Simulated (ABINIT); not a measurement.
# NaH: electron bands

NaH, cubic, space group Fm3̄m (No. 225), with a = 4.773 Å. These bands were computed with PBE in ABINIT (a plane-wave cutoff of 1034 eV). Dots are the computed points. Zero is the top of the valence band.

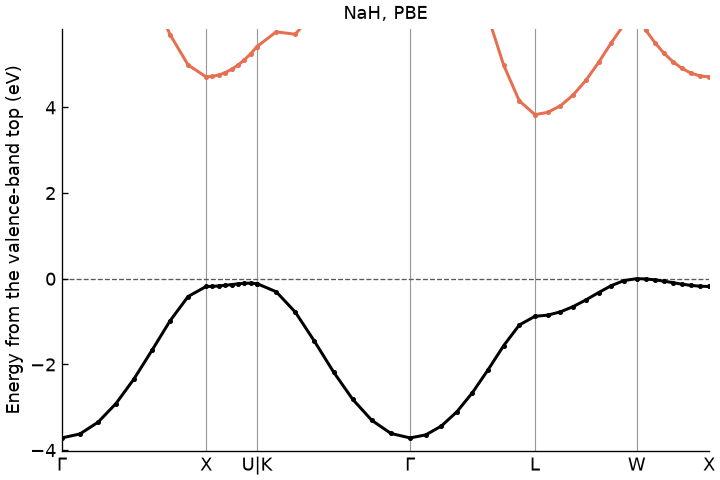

Along this path the valence-band top lies at W and the conduction-band bottom at L. The gap between them is 3.83 eV and indirect; the smallest vertical gap is 4.71 eV, at L. The uppermost valence band stands alone and spans 3.7 eV. Gaps from PBE tend to fall short of measured ones, often by a third or more.

| point | highest filled (eV) | lowest empty (eV) | difference (eV) |
| --- | --- | --- | --- |
| Γ | −3.72 | 10.75 | 14.47 |
| X | −0.18 | 4.71 | 4.89 |
| U | −0.12 | 5.42 | 5.54 |
| K | −0.12 | 5.42 | 5.54 |
| L | −0.88 | 3.83 | 4.71 |
| W | 0.00 | 6.13 | 6.13 |

Some of these levels lie outside the frame of the plot.

Wall times in the study that this comes from, which may hold more runs than are used here (ABINIT, PBE, NaH, 2 atoms, cutoff 38 Ha), all on 4 MPI ranks of Arm Neoverse V1, shared host:

| run | k-mesh | wall time |
| --- | --- | --- |
| SCF | 8×8×8 | 5.8 s |
| bands | – | 4.8 s |

Each time is that of one step. Some steps read the files of earlier runs, which need not all be listed here.
